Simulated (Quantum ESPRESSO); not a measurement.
# Bands of AlN along high-symmetry lines

AlN in the cubic space group F4̄3m, with a = 4.368 Å. The bands below were taken from a PBE calculation by Quantum ESPRESSO (a plane-wave cutoff of 980 eV). Dots are the computed points. Zero is the top of the valence band.

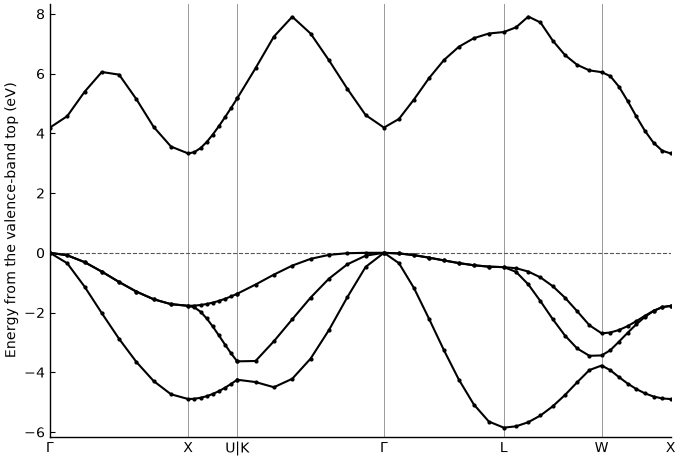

**Where on the path is the highest filled state?** At Γ.

**Where is the bottom of the conduction band?** At X.

**Is the gap on this path direct, and how large is it?** Indirect, 3.32 eV; the smallest vertical gap is 4.19 eV.

PBE as a rule gives too small a gap, so the measured one is probably larger. AlN normally takes another structure (P6₃mc).

Measured cost of this study's runs, whether or not they are used above (Quantum ESPRESSO's pw.x, PBE, AlN, 2 atoms, cutoff 72 Ry), all on 8 MPI ranks of Arm Neoverse V2, shared host:

| run | k-mesh | wall time |
| --- | --- | --- |
| SCF | 8×8×8 | 1.5 s |
| bands at fixed density | – | 1.2 s |

Each time is that of one step. Some steps read the files of earlier runs, which need not all be listed here.

[This study's Quantum ESPRESSO runs used version 7.5.]
